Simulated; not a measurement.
# TlCl: states at the band edges and the Seebeck coefficient

TlCl in the cubic space group Pm3̄m; a = 3.694 Å. Bands from the unnamed code (PBE and spin–orbit coupling, 16 × 16 × 16 k-points) were interpolated to a fine mesh. Transport follows from them with one relaxation time τ for all states and with bands that stay as they are when carriers are added. The cell was relaxed with LDA.

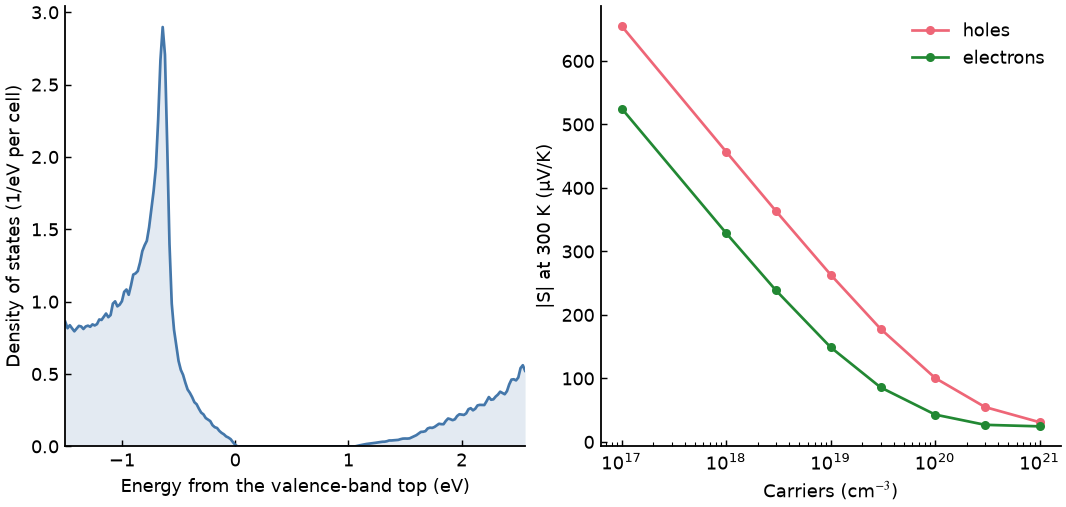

The computed gap is 1.07 eV; gaps from PBE are as a rule too small. Within 0.3 eV of the edges of the gap the cell has 0.036 states below and 0.0069 above, both spins counted. Where an edge holds more states, the same number of carriers leaves the Fermi level further out of the band, so |S| is larger for holes: 101 against 43 µV/K for electrons at 10²⁰ cm⁻³.

Wall times in the study that this comes from, which may hold more runs than are used here (unnamed code, PBE, spin-orbit, TlCl, 2 atoms, k-mesh 8×8×8, cutoff 420 eV), all on 2 threads of Arm Neoverse V1, shared host:

| run | dense mesh | wall time |
| --- | --- | --- |
| SCF | – | 6.5 s |
| SCF, dense-mesh levels and bands, from a saved state | 16×16×16 | 42 s |
| SCF and states at listed k-points, from a saved state | – | 40 s |
